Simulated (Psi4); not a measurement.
# PBE0/def2-SVP run of C4H4O (furan)

What is the energy change on altering one bond length of C4H4O (furan) at PBE0/def2-SVP? 

The results are computed with Psi4 1.11.

**What was measured.**

From NIST CCCBDB, for the gas: dipole moment 0.66 D.

The results are compared with them further down.

### Step 1. Starting point

The species is C4H4O (9 atoms), meant as a singlet with charge 0. As SMILES, `c1ccoc1`. The shape is that of a PBE0-D4/def2-TZVP optimisation.

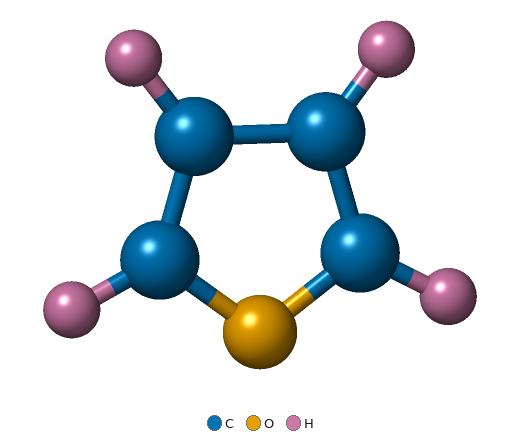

Viewed from a chosen angle; carbon blue, oxygen amber, hydrogen pink.

### Step 2. Energy and gradient at PBE0/def2-SVP

Input file input.json:

```json
{
 "schema_name": "qcschema_input",
 "schema_version": 1,
 "molecule": {
  "schema_name": "qcschema_molecule",
  "schema_version": 2,
  "symbols": ["C", "C", "C", "O", "C", "H", "H", "H", "H"],
  "geometry": [0.53120201, 1.84701831, -0.15873699, 1.54504008, -0.47016386, -1.09528526, -0.00094486, -2.31453656, -0.23168042, -1.89161585, -1.317895, 1.16482718, -1.54447316, 1.21150342, 1.19222821, 1.25402226, 3.72861862, -0.45523502, 3.20176297, -0.7224423, -2.25406532, -0.01247219, -4.33994502, -0.43595982, -2.91509152, 2.29034806, 2.2417821],
  "molecular_charge": 0,
  "molecular_multiplicity": 1,
  "fix_symmetry": "c1"
 },
 "driver": "gradient",
 "model": {
  "method": "pbe0",
  "basis": "def2-SVP"
 },
 "keywords": {
  "puream": true,
  "e_convergence": 1e-09,
  "d_convergence": 1e-08,
  "scf_type": "pk",
  "dft_radial_points": 99,
  "dft_spherical_points": 590,
  "scf_properties": ["MAYER_INDICES", "LOWDIN_CHARGES", "MULLIKEN_CHARGES"]
 }
}
```

Command:

```sh
$ psi4 --qcschema input.json -n 1 --memory 1600MB
```

stdout:

```text
[...]
  Running in c1 symmetry.
[...]
  Nuclear repulsion =  161.791644032132041
[...]
  Multiplicity = 1
[...]
  Nalpha       = 18
  Nbeta        = 18
[...]
    Number of basis functions: 90
[...]
   @RKS iter   1:  -229.36881856812519    4.85888e-02   6.94928e-03 DIIS/ADIIS
[...]
   @RKS iter  12:  -229.59277128194555   -1.53477e-12   1.17744e-09 DIIS
[...]
    Orbital Energies [Eh]
    ---------------------
    Doubly Occupied:
       1A    -19.279724     2A    -10.280042     3A    -10.280027
       4A    -10.231913     5A    -10.231635     6A     -1.138600
       7A     -0.819375     8A     -0.764839     9A     -0.617636
      10A     -0.581046    11A     -0.560348    12A     -0.473479
      13A     -0.459299    14A     -0.423205    15A     -0.413370
      16A     -0.387389    17A     -0.295965    18A     -0.244785
[...]
  @RKS Final Energy:  -229.59277128194555
   => Energetics <=
    Nuclear Repulsion Energy =            161.7916440321320408
    One-Electron Energy =                -630.7305590821227952
    Two-Electron Energy =                 263.2522675979294036
    DFT Exchange-Correlation Energy =     -23.9061238298841729
    Empirical Dispersion Energy =           0.0000000000000000
    VV10 Nonlocal Energy =                  0.0000000000000000
    Total Energy =                       -229.5927712819455451
[...]
 Multipole Moments:
 ------------------------------------------------------------------------------------
     Multipole            Electronic (a.u.)      Nuclear  (a.u.)        Total (a.u.)
 ------------------------------------------------------------------------------------
 L = 1.  Multiply by 2.5417464519 to convert [e a0] to [Debye]
 Dipole X            :         -1.2453026            1.4060030            0.1607003
 Dipole Y            :         -0.8526579            0.9627536            0.1100957
 Dipole Z            :          0.7616410           -0.8599652           -0.0983242
 Magnitude           :                                                    0.2182048
[...]
  Mulliken Charges: (a.u.)
   Center  Symbol    Alpha    Beta     Spin     Total
       1     C     3.03511  3.03511  0.00000 -0.07021
       2     C     3.03515  3.03515  0.00000 -0.07029
       3     C     2.93965  2.93965  0.00000  0.12070
       4     O     4.11904  4.11904  0.00000 -0.23809
       5     C     2.93965  2.93965  0.00000  0.12069
       6     H     0.48527  0.48527  0.00000  0.02947
       7     H     0.48526  0.48526  0.00000  0.02948
       8     H     0.48043  0.48043  0.00000  0.03913
       9     H     0.48044  0.48044  0.00000  0.03913
   Total alpha = 18.00000, Total beta = 18.00000, Total charge =  0.00000
[...]
  -Total Gradient:
     Atom            X                  Y                   Z
    ------   -----------------  -----------------  -----------------
       1       -0.003418047060     0.000510415773     0.002475104861
       2       -0.001593838152    -0.003898966604     0.000613186812
       3        0.007441395661    -0.000598645760    -0.005125153172
       4       -0.002251820127    -0.001615775316     0.001406893758
       5        0.003599298764     0.008219799894    -0.001677659760
       6       -0.002698192212    -0.006607190125     0.001157252302
       7       -0.005881063820     0.000710251829     0.004088849062
       8       -0.000064538062     0.007273093376     0.000809298553
       9        0.004864703136    -0.003994621570    -0.003746460003
[...]
```

Run time: 38 s. Hardware: 1 thread of Intel Xeon Platinum 8488C (Sapphire Rapids), shared host; peak memory 0.93 GiB.

### Step 3. The distorted shape

Input file input.inp:

```
memory 1.6 GB

molecule {
  0 1
  C      0.643772     0.691933    -0.361717
  C      1.180272    -0.534267    -0.857317
  C      0.362172    -1.510267    -0.400317
  O     -0.638328    -0.982867     0.338683
  C     -0.454628     0.355633     0.353183
  H      1.026272     1.687633    -0.518617
  H      2.056972    -0.667767    -1.470517
  H      0.356072    -2.582067    -0.508417
  H     -1.542600     1.212000     1.186300
  symmetry c1
}

set basis def2-SVP
set puream true
set e_convergence 1e-09
set d_convergence 1e-08
set scf_type pk
set dft_radial_points 99
set dft_spherical_points 590

e, wfn = gradient('pbe0', return_wfn=True)
oeprop(wfn, 'MULLIKEN_CHARGES', 'DIPOLE', 'MAYER_INDICES', title='PBE0')
```

Command:

```sh
$ psi4 -i input.inp -o input.out -n 1
```

input.out, cut to the lines that bear on the results:

```text
[...]
  Running in c1 symmetry.
[...]
  Nuclear repulsion =  159.854791440483240
[...]
  Multiplicity = 1
[...]
  Nalpha       = 18
  Nbeta        = 18
[...]
    Number of basis functions: 90
[...]
   @RKS iter   1:  -229.23553146294819    2.85395e-02   7.49883e-03 DIIS/ADIIS
[...]
   @RKS iter  12:  -229.51097718746558   -1.94973e-11   9.66552e-09 DIIS
[...]
  @RKS Final Energy:  -229.51097718746558
   => Energetics <=
    Nuclear Repulsion Energy =            159.8547914404832397
    One-Electron Energy =                -626.7784451007862572
    Two-Electron Energy =                 261.2133063822400345
    DFT Exchange-Correlation Energy =     -23.8006299094026446
    Empirical Dispersion Energy =           0.0000000000000000
    VV10 Nonlocal Energy =                  0.0000000000000000
    Total Energy =                       -229.5109771874655848
[...]
  -Total Gradient:
     Atom            X                  Y                   Z
    ------   -----------------  -----------------  -----------------
       1       -0.001700921349    -0.008178455072     0.000384774252
       2        0.000447703280    -0.002455173415    -0.000628524042
       3        0.004956044693    -0.000607495470    -0.003427339111
       4        0.004677735289    -0.010545548535    -0.004267862844
       5        0.070195606803    -0.034886101249    -0.051689164716
       6       -0.002633741705    -0.006361177294     0.001138648672
       7       -0.005931585464     0.000200638566     0.004070490656
       8        0.000293048566     0.007292868965     0.000567908963
       9       -0.070305522875     0.055540253014     0.053852209092
[...]
 Multipole Moments:
 ------------------------------------------------------------------------------------
[...]
  Mulliken Charges: (a.u.)
   Center  Symbol    Alpha    Beta     Spin     Total
       1     C     3.05317  3.05317  0.00000 -0.10633
       2     C     3.03287  3.03287  0.00000 -0.06574
       3     C     2.94305  2.94305  0.00000  0.11391
       4     O     4.11302  4.11302  0.00000 -0.22605
       5     C     2.97066  2.97066  0.00000  0.05868
       6     H     0.48286  0.48286  0.00000  0.03428
       7     H     0.48346  0.48346  0.00000  0.03307
       8     H     0.47839  0.47839  0.00000  0.04322
       9     H     0.44251  0.44251  0.00000  0.11497
   Total alpha = 18.00000, Total beta = 18.00000, Total charge = -0.00000
[...]
```

It took 38 s on 1 thread of Intel Xeon Platinum 8488C (Sapphire Rapids), shared host; peak memory 0.91 GiB.

### Step 4. Results

At PBE0/def2-SVP:

```
                                                         quantity          value
                                        first shape: total energy  -229.59277 Eh
                                       first shape: dipole moment         0.55 D
                                         first shape: HOMO energy       -6.66 eV
                                         first shape: LUMO energy        0.49 eV
                                       first shape: HOMO–LUMO gap        7.15 eV
                            first shape: largest force on an atom     0.469 eV/Å
                                    distorted shape: total energy  -229.51098 Eh
                                   distorted shape: dipole moment         0.64 D
                                     distorted shape: HOMO energy       -6.73 eV
                                     distorted shape: LUMO energy       -0.50 eV
                                   distorted shape: HOMO–LUMO gap        6.23 eV
                        distorted shape: largest force on an atom     5.375 eV/Å
energy change with the C5–H9 bond stretched from 1.077 to 1.616 Å       2.226 eV
```

What this shows: With the C5–H9 bond stretched from 1.077 to 1.616 Å the energy rises by 2.23 eV (51 kcal/mol). The first shape isn't relaxed at this level, so the change isn't measured from a minimum. The largest force (first shape) is 0.47 eV/Å: the shape isn't a stationary point for this species at this level. Mulliken charges (first shape) run from -0.24 on O4 to +0.12 on C3. The measured dipole moment is 0.66 D (NIST CCCBDB); the computed value is 0.11 D (16 %) too low. Mulliken charges (distorted shape) run from -0.23 on O4 to +0.11 on H9.
